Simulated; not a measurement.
# Quasi-harmonic free energies of HgSe

HgSe in the cubic space group F4̄3m. Phonons at six volumes (LDA) give the vibrational free energy that is added to the static energy. Triangles mark the minima; the curves are shifted so that they don't overlap.

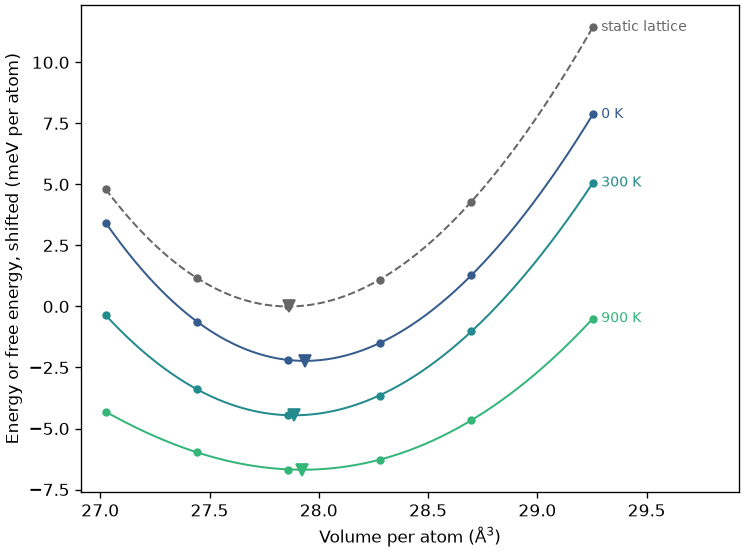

Zero-point vibrations alone move the best volume from 27.86 to 27.94 Å³ per atom, by 0.26 %. At 900 K the minimum lies at 27.92 Å³, 0.0 % below that at 0 K.

Unless a measurement is named, the values are calculated.

Measured cost: 7.6 min on 4 threads of Arm Neoverse V1, shared host (DFPT phonons, LDA, HgSe, 2 atoms, k-mesh 12×12×12, cutoff 420 eV, q-mesh 4×4×4).
